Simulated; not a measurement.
# GdSi₂: magnetic order against temperature

GdSi₂, hexagonal, space group P6/mmm (No. 191), with a = 4.059 Å and c = 4.071 Å. Classical Heisenberg spins (800 of them), simulated by Monte Carlo with exchange couplings computed with LDA with a Hubbard term (U − J = 6.0 eV on Gd, a chosen value on which the result depends).

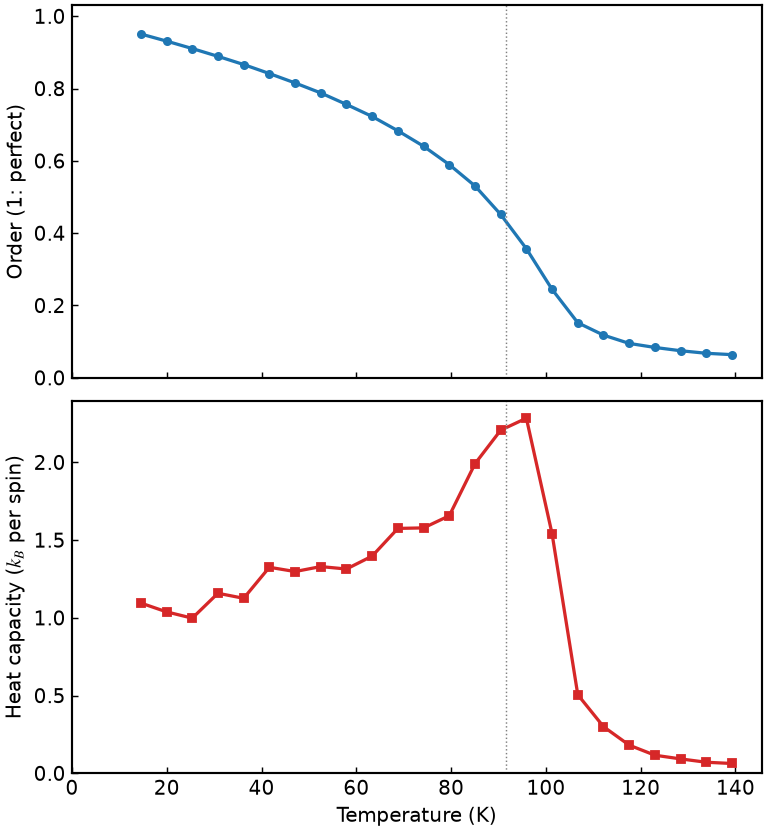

The heat capacity peaks near 92 K, where the antiferromagnetic order breaks down. Mean-field theory with the same couplings puts the transition at 108 K, about 20 % higher, because it leaves out the fluctuations of neighbouring spins. Couplings and temperature belong to the order that was computed; the real material may order differently. Above the peak a little order remains because the simulated piece of crystal is finite, and the scatter of the points is statistical. Towards low temperature the heat capacity tends to one k_B per spin, not to zero: the spins are classical vectors.

Whether GdSi₂ takes this structure at room conditions isn't tested here.

The run (SCF, exchange couplings and bands, from a saved state, LDA+U, spin-polarised, GdSi2, 6 atoms, k-mesh 12×12×5, cutoff 420 eV) took 8 min on 4 threads of Arm Neoverse V2, shared host. The earlier runs whose files it reads are not counted.
